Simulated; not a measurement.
## Single-point calculation of Si₁₆H₄NF₇

System: Si₁₆H₄NF₇ (slab, 28 atoms in the cell).
Method: DFT PBE+D3(BJ), scalar-relativistic, plane waves, PAW, no spin polarisation.

The structure derives from an entry of the Crystallography Open Database. It belongs to a series of runs on one base structure; here: the whole at its places in the relaxed adsorbed structure. Figures and captions count atoms from 1; the log counts them from 0 in places.

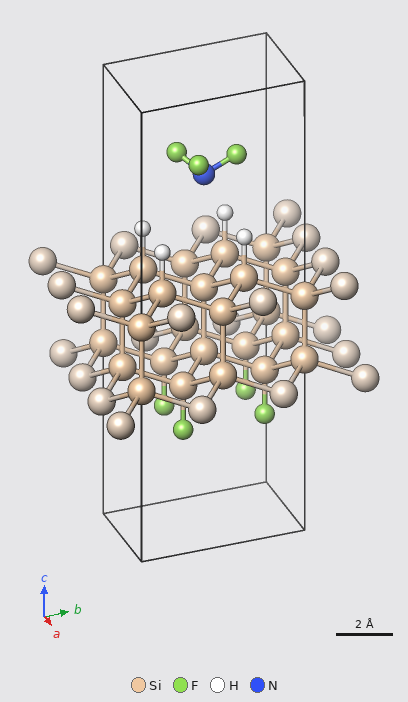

The input geometry (ball-and-stick view of the cell of the calculation, with the vacuum cut short, seen slightly off an axis; neighbours outside the cell are drawn fainter).

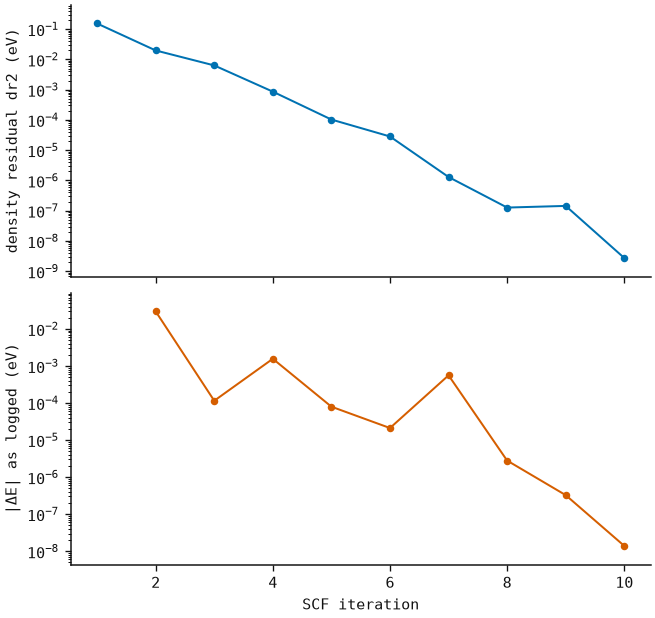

Convergence of the self-consistent field: density residual dr2 and size of the energy change against the SCF iteration. The residual falls almost steadily, with no more than small rises.

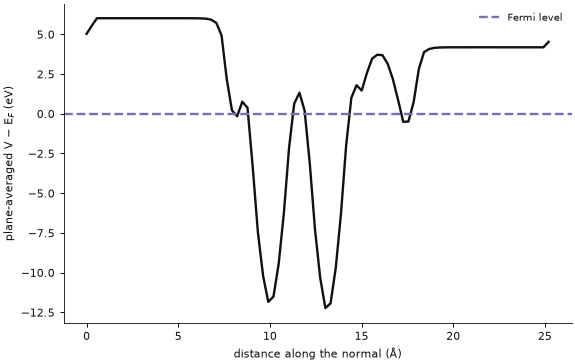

Plane average of the electrostatic potential energy of an electron across the cell, from the Fermi level. The vacuum level lies 4.18 eV above the Fermi level on the upper side and 6.01 eV on the lower.

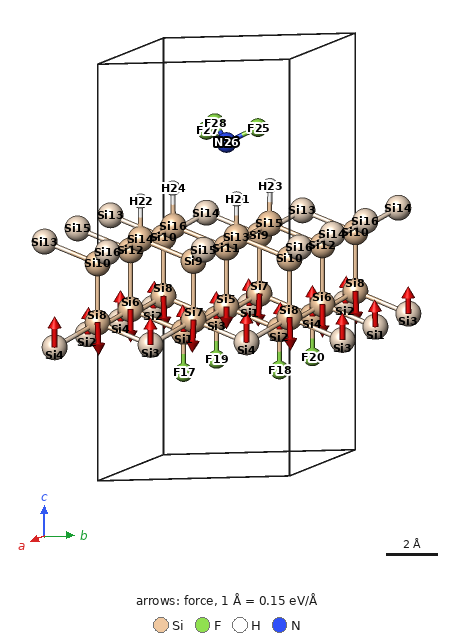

Forces on the atoms as red arrows (ball-and-stick view of the cell of the calculation, with the vacuum cut short, seen slightly off an axis; neighbours outside the cell are drawn fainter; atoms are numbered from 1 in the order of the input); the smallest are left out. The largest act on Si6, Si7, Si8 (0.20 eV/Å); Si4 (0.19 eV/Å); Si1, Si2, Si3 (0.16 eV/Å); Si5 (0.13 eV/Å). The geometry is not a stationary point of this energy.

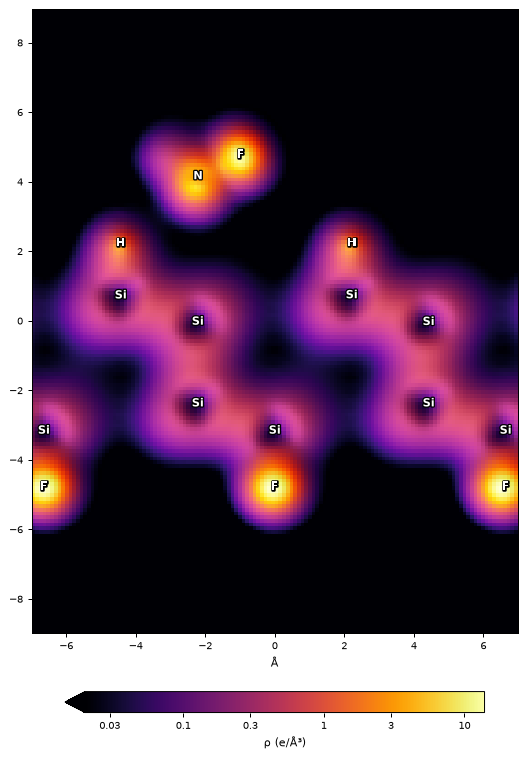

Valence electron density on the (110) plane of the calculation cell, a cut from vacuum to vacuum. The section cuts through Si, F, H and N sites. N–F (1.40 Å): ρ is about 2.2 e/Å³ halfway. Si–H (1.50 Å): the density is about 0.71 e/Å³ at the midpoint. Si–F (1.62 Å): ρ is about 1.1 e/Å³ halfway. Si–Si (2.35 Å): ρ is about 0.59 e/Å³ halfway, a local maximum along the line. The density dies away to nearly zero in the vacuum. In a PAW calculation such maps are meaningful between the atoms, not at the nuclei.

These pictures come from the run below.

The input:
```yaml
crystal:
  lattice:
    - [7.6671877233, 0.0, 0.0]
    - [-3.8335938617, 6.639979344, 0.0]
    - [0.0, 0.0, 25.4856453509]
  atoms:
    - { symbol: Si, position: [0.6666666667, 0.3333333333, 0.3776439587] }
    - { symbol: Si, position: [0.6666666667, 0.8333333333, 0.3776439587] }
    - { symbol: Si, position: [0.1666666667, 0.3333333333, 0.3776439587] }
    - { symbol: Si, position: [0.1666666667, 0.8333333333, 0.3776439587] }
    - { symbol: Si, position: [0.5, 0.5, 0.4083486577] }
    - { symbol: Si, position: [0.5, 0.0, 0.4083486577] }
    - { symbol: Si, position: [0.0, 0.5, 0.4083486577] }
    - { symbol: Si, position: [0.0, 0.0, 0.4083486577] }
    - { symbol: Si, position: [-0.0002515266, 0.4997215382, 0.5002906419] }
    - { symbol: Si, position: [-2.69352e-05, 0.0002515266, 0.5002906419] }
    - { symbol: Si, position: [0.5, 0.5, 0.5005896773] }
    - { symbol: Si, position: [0.5002784618, 2.69352e-05, 0.5002906419] }
    - { symbol: Si, position: [0.8338252158, 0.6670387499, 0.5301876574] }
    - { symbol: Si, position: [0.8333333333, 0.1666666667, 0.5304210509] }
    - { symbol: Si, position: [0.3329612501, 0.6667864658, 0.5301876574] }
    - { symbol: Si, position: [0.3332135342, 0.1661747842, 0.5301876574] }
    - { symbol: F, position: [0.6665128292, 0.3333122573, 0.3141166223] }
    - { symbol: F, position: [0.6666877427, 0.8332005719, 0.3141166223] }
    - { symbol: F, position: [0.1667994281, 0.3334871708, 0.3141166223] }
    - { symbol: F, position: [0.1666666667, 0.8333333333, 0.3141416142] }
    - { symbol: H, position: [0.837136131, 0.6686974893, 0.5891167823] }
    - { symbol: H, position: [0.8333333333, 0.1666666667, 0.5893972729] }
    - { symbol: H, position: [0.3313025107, 0.6684386417, 0.5891167823] }
    - { symbol: H, position: [0.3315613583, 0.162863869, 0.5891167823] }
    - { symbol: F, position: [0.5616013533, 0.6854761172, 0.6888642229] }
    - { symbol: "N", position: [0.5, 0.5, 0.6645060608] }
    - { symbol: F, position: [0.6238747639, 0.4383986467, 0.6888642229] }
    - { symbol: F, position: [0.3145238828, 0.3761252361, 0.6888642229] }
basis:
  ecutwfc: 420
kpoints:
  mp_grid: { grid: [3, 3, 1] }
hamiltonian:
  xc: pbe
  dispersion: d3bj
scf:
  occupations: { method: gaussian, width: 0.05 }
output:
  forces: true
  eigenvalues: true
  write_density: true
  volumetric_format: npy
efield:
  axis: 3
  dipole_correction: true
  ramp_width: 0.04
```

Command:
```bash
dft run input.yaml --threads 4 --pin off --max-ram 10240MiB --backend cpu --events-out ev --progress --plain --runs-dir out
```

What the program printed:
```
Engine: dft, x86_64-unknown-linux-gnu
Pseudopotentials: kind: paw
Pseudopotential: Si, paw, valence charge 4, recommended cutoff 420 eV (normal), Si.paw
Pseudopotential: F, paw, valence charge 7, recommended cutoff 420 eV (normal), F.paw
Pseudopotential: H, paw, valence charge 1, recommended cutoff 420 eV (normal), H.paw
Pseudopotential: N, paw, valence charge 5, recommended cutoff 420 eV (normal), N.paw
Functional definition: PBE
  parameter kappa = 0.804
  parameter beta = 0.06672455060314922
  exchange = pbe_x(kappa = kappa, mu = beta*pi^2/3)
  correlation = pbe_c(beta = beta)
Crystal: 28 atoms, lattice volume = 1297.473 Å³
Basis set: ecut = 420 eV, 25375 PW (Γ), exchange–correlation on 108×108×360 points (8 copies of the dense FFT grid, shifted against one another)
Bands: 89, of which v1, the nominal top of the filled ones, is band 61 counted from 1 (60 counted from 0)
Symmetry: 3 space group operations
Space group: P3 (ITA 143), of the structure as read, at distance tolerance 1.1e-4 Å
k-points: 3 of 9 (time reversal used)
Non-local potential: Si, projectors of the file, l = 0: 2, l = 1: 2, l = 2: 2
Non-local potential: F, projectors of the file, l = 0: 2, l = 1: 2, l = 2: 1
Non-local potential: H, projectors of the file, l = 0: 2, l = 1: 1
Non-local potential: N, projectors of the file, l = 0: 2, l = 1: 2, l = 2: 1
PAW form: soft (Blöchl's): semilocal exchange-correlation on the pseudo side does not see the compensation charge
PAW one-centre angular grid: Si, 110 points (default); XC on 64 Gauss nodes
PAW one-centre angular grid: F, 110 points (default); XC on 64 Gauss nodes
PAW one-centre angular grid: H, 110 points (default); XC on 64 Gauss nodes
PAW one-centre angular grid: N, 110 points (default); XC on 64 Gauss nodes
Initial density: superposition of atomic densities (neutral atoms: chi_scale 0, normalization atom), corrected by the library's trained network
Initial wavefunctions: pseudopotential atomic-orbital guess
Functional: x = pbe(κ = 0.804, μ = 0.2195149727645171), c = pbe(β = 0.06672455060314922)
SCF iter   1: F=—  HF=-16279.011902 eV  |F-HF|=—  |Δ(HF+E_count)|=         —  Δρ=2.41e-3  dr2=1.54e-1  ethr=1.77e-3  p=0.242 e·Å  D=3.38e-2 V/Å  ΔV_dip=-0.86 eV  dr2_dipole=5.59e-3  V_vac-E_F(+/−)=4.61/5.47 eV  ⟨swp⟩=9.0  Hψ=1530  notcnv=0  defer=11
efield: sawtooth ramp at fractional position 0.9815 (placed from the atoms, in the widest stretch of the axis that holds none; the zero of the levels goes with the place), width 0.0400; the density the first Hamiltonian is built on has a dipole p = 0.242 e·Å; the dipole correction subtracts the counter field D = 3.38e-2 V/Å, which shifts the + side's vacuum level by -0.86 eV against the − side's; the planar-averaged density in the ramp window peaks in size at 5.4e-6 e/Å³
preconditioner: auto → Resta (q_TF=auto, 1.840 Å⁻¹)  ε∞=2.3  [insulator: Δε(μ)=1.199 eV  Ē_g=9.294 eV  σ=0.050 eV  W_gap=1.00  n_scr=134 (ndim 8)  ℏωp=10.7 eV  f_vac=0.606  D(μ)=0.00/eV (n_scr^D=0)  ε∞_Penn≈2.3  vacuum switching on, ρ_ref=6.3e-3 e/Å³]
SCF iter   2: F=—  HF=-16278.982223 eV  |F-HF|=—  |Δ(HF+E_count)|=   2.97e-2  Δρ=1.26e-3  dr2=1.98e-2  ethr=1.26e-4  p=0.357 e·Å  D=4.98e-2 V/Å  ΔV_dip=-1.27 eV  dr2_dipole=3.31e-3  V_vac-E_F(+/−)=4.50/5.77 eV  ⟨swp⟩=2.7  Hψ=488  notcnv=0  defer=71
SCF iter   3: F=—  HF=-16278.982108 eV  |F-HF|=—  |Δ(HF+E_count)|=   1.15e-4  Δρ=5.91e-4  dr2=6.33e-3  ethr=1.63e-5  p=0.440 e·Å  D=6.14e-2 V/Å  ΔV_dip=-1.56 eV  dr2_dipole=3.47e-4  V_vac-E_F(+/−)=4.31/5.87 eV  ⟨swp⟩=2.0  Hψ=360  notcnv=0  defer=71
SCF iter   4: F=—  HF=-16278.983667 eV  |F-HF|=—  |Δ(HF+E_count)|=   1.56e-3  Δρ=2.85e-4  dr2=8.61e-4  ethr=5.19e-6  p=0.499 e·Å  D=6.96e-2 V/Å  ΔV_dip=-1.78 eV  dr2_dipole=5.11e-5  V_vac-E_F(+/−)=4.21/5.98 eV  ⟨swp⟩=2.0  Hψ=457  notcnv=0  defer=67
SCF iter   5: F=—  HF=-16278.983588 eV  |F-HF|=—  |Δ(HF+E_count)|=   7.95e-5  Δρ=9.65e-5  dr2=1.03e-4  ethr=7.06e-7  p=0.514 e·Å  D=7.16e-2 V/Å  ΔV_dip=-1.83 eV  dr2_dipole=8.55e-8  V_vac-E_F(+/−)=4.18/6.01 eV  ⟨swp⟩=2.0  Hψ=374  notcnv=0  defer=67
SCF iter   6: F=—  HF=-16278.983609 eV  |F-HF|=—  |Δ(HF+E_count)|=   2.11e-5  Δρ=5.20e-5  dr2=2.84e-5  ethr=8.40e-8  p=0.515 e·Å  D=7.18e-2 V/Å  ΔV_dip=-1.83 eV  dr2_dipole=1.33e-7  V_vac-E_F(+/−)=4.18/6.01 eV  ⟨swp⟩=2.0  Hψ=351  notcnv=0  defer=67
SCF iter   7: F=—  HF=-16278.984166 eV  |F-HF|=—  |Δ(HF+E_count)|=   5.58e-4  Δρ=1.08e-5  dr2=1.30e-6  ethr=2.33e-8  p=0.515 e·Å  D=7.19e-2 V/Å  ΔV_dip=-1.83 eV  dr2_dipole=1.34e-8  V_vac-E_F(+/−)=4.18/6.01 eV  ⟨swp⟩=2.0  Hψ=383  notcnv=0  defer=67
SCF iter   8: F=—  HF=-16278.984169 eV  |F-HF|=—  |Δ(HF+E_count)|=   2.79e-6  Δρ=3.07e-6  dr2=1.27e-7  ethr=1.07e-9  p=0.515 e·Å  D=7.19e-2 V/Å  ΔV_dip=-1.83 eV  dr2_dipole=1.41e-8  V_vac-E_F(+/−)=4.18/6.01 eV  ⟨swp⟩=2.0  Hψ=362  notcnv=0  defer=67
SCF iter   9: F=—  HF=-16278.984170 eV  |F-HF|=—  |Δ(HF+E_count)|=   3.26e-7  Δρ=2.08e-6  dr2=1.44e-7  ethr=8.20e-11  p=0.515 e·Å  D=7.18e-2 V/Å  ΔV_dip=-1.83 eV  dr2_dipole=3.39e-8  V_vac-E_F(+/−)=4.18/6.01 eV  ⟨swp⟩=15.7  Hψ=1761  notcnv=0
SCF iter  10: F=-16278.984170 eV  HF=-16278.984170 eV  |F-HF|=1.70e-9  |Δ(HF+E_count)|=   1.39e-8  Δρ=5.05e-7  dr2=2.73e-9  ethr=8.20e-11  p=0.515 e·Å  D=7.19e-2 V/Å  ΔV_dip=-1.83 eV  dr2_dipole=1.69e-10  V_vac-E_F(+/−)=4.18/6.01 eV  ⟨swp⟩=3.7  Hψ=824  notcnv=0
SCF 1 converged in 10 iterations: F = -16278.984170 eV  dr2 = 2.73e-9
  greatest PAW one-centre occupation: 0.938 electrons in one spin orbital (limit 2), on the F atom at site 27 (counted from 0), in its partial waves of l = 0
SCF converged after 10 iterations
Free energy (F): -16278.984170 eV
Harris-Foulkes:  -16278.984170 eV  (|F-HF|=1.70e-9)
Internal energy: -16278.984170 eV  (E = F + TS)
E sigma→0 (E₀):  -16278.984170 eV
Fermi energy:    -1.424548 eV
Dipole field:    D = 0.071850 V/Å  (p = 0.515185 e·Å, saw-weighted, corrected)
Work function:   Φ+ = 4.1801 eV   Φ− = 6.0113 eV
Levels:          The Fermi level and band energies are counted from a zero that moves with the ramp; work functions are not
--- Per-component energies (eV) ---
  E_band       = -1228.807705
  E_kinetic    = 2266.725960
  E_local      = -40879.380643  (includes V_loc(G=0)·N_el)
  E_nonlocal   = 979.357863
  E_hartree    = 19248.022403
  E_xc         = -1531.198068
  E_vxc        = -1577.717514  (∫ρ·V_xc dr)
  E_paw        = -9734.224652  (= ΣΔE_a)
  E_vpaw       = -519.699582  (= ΣTr[D̂ρ^β])
  E_aug_tail   = 0.009676  (compensation charges beyond the density's cutoff)
  E_efield     = 0.018508  (sawtooth field / dipole correction)
  E_vefield    = 5.851444  (∫n·V_field dr)
  E_ewald      = 13375.735773
  E_disp       = -4.050990  (pairwise vdW)
  E_smearing   = -0.000000  (= −TS)
  E_closure    = 0.000000  (closes the sum)
  Σ components = -16278.984170   (vs F -16278.984170, Δ=0.00e0)
--- Forces (eV/Å), atoms counted from 1 ---
  atom   1  Si     0.00523803    -0.00313147     0.16385725
  atom   2  Si     0.00009292     0.00610200     0.16385725
  atom   3  Si    -0.00533095    -0.00297053     0.16385725
  atom   4  Si    -0.00000000     0.00000000     0.18620379
  atom   5  Si     0.00000000    -0.00000000    -0.13349881
  atom   6  Si     0.00787977     0.00340986    -0.19756251
  atom   7  Si    -0.00098686    -0.00852901    -0.19756251
  atom   8  Si    -0.00689291     0.00511915    -0.19756251
  atom   9  Si     0.00059788     0.00698839    -0.00606565
  atom  10  Si     0.00575318    -0.00401197    -0.00606565
  atom  11  Si    -0.00000000     0.00000000    -0.01035239
  atom  12  Si    -0.00635106    -0.00297641    -0.00606565
  atom  13  Si     0.00722732     0.00373169     0.00970826
  atom  14  Si     0.00000000    -0.00000000     0.00205438
  atom  15  Si    -0.00684540     0.00439320     0.00970826
  atom  16  Si    -0.00038192    -0.00812489     0.00970826
  atom  17  F     -0.00143314     0.00135541     0.01543653
  atom  18  F     -0.00045725    -0.00191884     0.01543653
  atom  19  F      0.00189039     0.00056343     0.01543653
  atom  20  F     -0.00000000     0.00000000    -0.00004015
  atom  21  H     -0.00481209    -0.00209464     0.00032219
  atom  22  H      0.00000000    -0.00000000     0.00039675
  atom  23  H      0.00422006    -0.00312007     0.00032219
  atom  24  H      0.00059203     0.00521472     0.00032219
  atom  25  F      0.00885623    -0.02317072     0.00020539
  atom  26  N     -0.00000000     0.00000000    -0.00230383
  atom  27  F     -0.02449454     0.00391564     0.00020539
  atom  28  F      0.01563831     0.01925508     0.00020539
  max |Σ_I F_I| component: 1.64e-4 eV/Å
--- Band table (eV) ---
  k-point 0: bands = ["-31.6689", "-28.5500", "-28.5500", "-26.4419", "-26.4200", "-26.4145", "-26.4145", "-18.1382", "-13.4803", "-13.0619", "-13.0619", "-12.2879", "-11.4207", "-11.3327", "-11.3327", "-11.3116", "-10.6265", "-10.6265", "-10.6242", "-9.6915", "-9.6915", "-9.6901", "-9.1174", "-9.1174", "-9.0671", "-8.8480", "-8.8441", "-8.8441", "-8.0421", "-8.0421", "-7.6579", "-7.6531", "-7.6531", "-7.6308", "-7.6102", "-7.2026", "-7.2026", "-7.1998", "-7.0611", "-7.0611", "-7.0577", "-7.0512", "-7.0512", "-6.1364", "-5.8301", "-5.8301", "-5.7887", "-4.6137", "-4.3281", "-4.3271", "-4.3271", "-4.2901", "-4.2901", "-4.2865", "-3.2857", "-3.2857", "-3.2838", "-2.7975", "-2.7975", "-2.0160", "-2.0160", "-0.8323", "-0.8322", "-0.8322", "-0.3299", "-0.0741", "-0.0741", "-0.0698", "0.0016", "0.2699", "0.2699", "0.2734", "0.6637", "0.9548", "0.9548", "1.2888", "1.2888", "1.4340", "1.4397", "1.4397", "1.6723", "1.6723", "1.6959", "2.3974", "2.9321", "2.9367", "2.9367", "3.1067", "3.6089"]
  k-point 1: bands = ["-31.6689", "-28.5500", "-28.5500", "-26.4361", "-26.4234", "-26.4169", "-26.4145", "-18.1380", "-13.1658", "-13.0621", "-13.0617", "-12.2704", "-11.9953", "-11.4877", "-11.4801", "-11.3981", "-11.1829", "-10.5766", "-10.5745", "-9.5811", "-9.5795", "-9.1943", "-9.1178", "-9.1170", "-9.0409", "-8.5541", "-8.5517", "-8.0900", "-8.0411", "-8.0134", "-7.6279", "-7.6058", "-7.5646", "-7.5627", "-7.4397", "-7.3188", "-7.3185", "-7.1636", "-7.1415", "-7.0886", "-6.8571", "-6.8567", "-6.4329", "-6.1338", "-5.8606", "-5.8304", "-5.6378", "-5.2453", "-5.2450", "-4.8433", "-4.3801", "-4.3724", "-4.3676", "-4.2098", "-4.0632", "-4.0434", "-4.0389", "-3.6069", "-3.3557", "-3.0446", "-2.4269", "-0.7056", "-0.0305", "0.2125", "0.2195", "0.2444", "0.5884", "0.7130", "0.8292", "0.9404", "0.9608", "1.0602", "1.0622", "1.1140", "1.4872", "1.4977", "1.5793", "1.9268", "1.9684", "2.0690", "2.0696", "2.0839", "2.1552", "2.4373", "2.9002", "2.9497", "3.0168", "3.0808", "3.4216"]
  k-point 2: bands = ["-31.6689", "-28.5500", "-28.5500", "-26.4307", "-26.4239", "-26.4238", "-26.4127", "-18.1380", "-13.0623", "-13.0617", "-12.5578", "-12.5557", "-12.5546", "-11.4922", "-11.4370", "-11.4340", "-11.3470", "-10.6440", "-10.1988", "-10.1073", "-9.1223", "-9.1171", "-9.0874", "-9.0867", "-9.0812", "-8.7784", "-8.0570", "-8.0521", "-7.7895", "-7.7784", "-7.7729", "-7.6228", "-7.6223", "-7.4799", "-7.2772", "-7.2768", "-7.2737", "-7.2055", "-7.2029", "-7.2020", "-7.0038", "-6.1601", "-6.0141", "-5.9368", "-5.8395", "-5.8392", "-5.7914", "-5.4667", "-5.4618", "-5.4344", "-4.9383", "-4.2902", "-4.2868", "-4.2831", "-4.1487", "-4.1445", "-4.1355", "-4.1054", "-3.5575", "-3.5518", "-3.5468", "0.2544", "0.4494", "0.4612", "0.4620", "0.7528", "0.8730", "0.9332", "1.1127", "1.1142", "1.1650", "1.2674", "1.7518", "1.7635", "1.7797", "1.8250", "2.0152", "2.0340", "2.0911", "2.2982", "2.3044", "2.3194", "2.6481", "2.6530", "2.6535", "2.7927", "2.8147", "2.8677", "3.0709"]
```

Key numbers:

| quantity | value |
| --- | --- |
| outcome | converged |
| electrons treated | 122 |
| free energy | −16278.9842 eV |
| work function, top face | 4.18 eV |
| work function, bottom face | 6.01 eV |
| Fermi energy | −1.425 eV |
| gap on the k-point mesh | 1.18 eV |
| work function (upper face) | 4.18 eV |
| largest force (length of the vector) | 0.198 eV/Å |
| hardware | 4 threads of Intel Xeon @ 2.50GHz (Skylake/Cascade Lake), 192 GiB of memory available, shared host |
| wall time | 17 s (CPU time 61 s) |
| peak memory | 2 GiB |
